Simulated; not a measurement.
# Energy cuts through the bands of monolayer 1H-TaSe₂

A single sheet of 1H-TaSe₂, cut from the crystal (space group P6₃mc), with relaxed atoms (a = 3.362 Å in the plane). On the left, the states along lines of the zone; on the right, cuts at fixed wave vector, each scaled to its own maximum. Calculated with the LDA functional (a plane-wave cutoff of 420 eV and 12 × 12 × 1 k-points). Zero is the Fermi level.

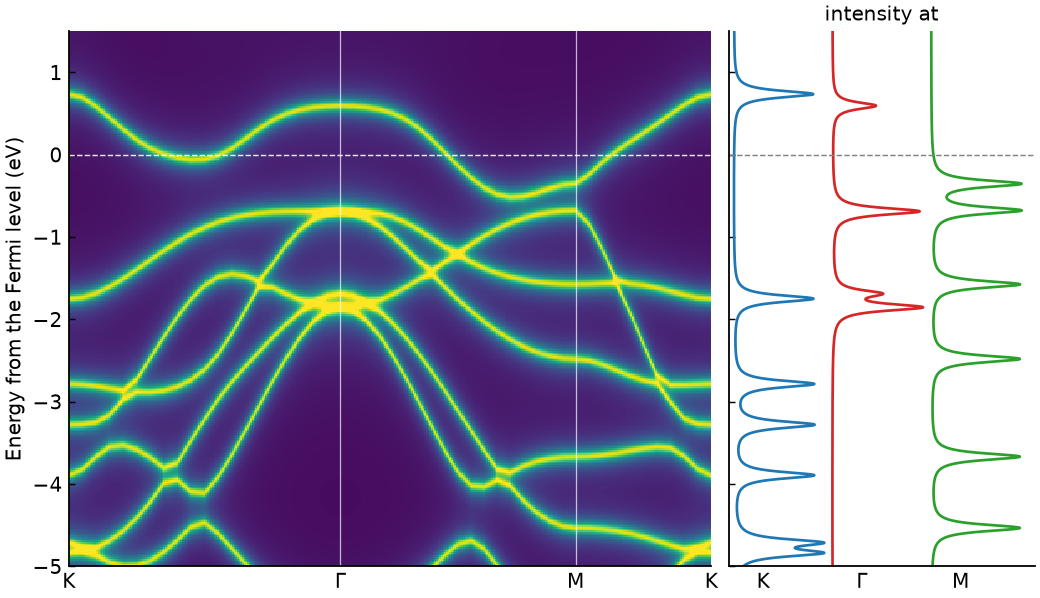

Bands cross the Fermi level on this path, so the sheet is a metal in this calculation. The curve at K has its uppermost filled peaks at −1.75, −2.78 and −3.28 eV.

For this picture levels are drawn 100 meV wide (full width at half height), and joined by number between the computed points, so a crossing can look like a narrow gap; bright means much weight. Kohn–Sham levels stand in for the energies that photoemission would measure, and matrix elements, which fade or hide some bands in a real spectrum, are left out. Photoemission itself sees only the part below zero. The real material distorts into a charge-density wave below some temperature, which this small cell can't hold. Spin–orbit coupling is left out; with Ta it would split and shift some states.

The run (SCF, states at listed k-points, fields at the nuclei and DOS, LDA, spin-polarised, TaSe2, 3 atoms, k-mesh 12×12×1, cutoff 420 eV) took 9.6 s on 8 threads of AMD EPYC 7B13 (Zen 3), shared host.
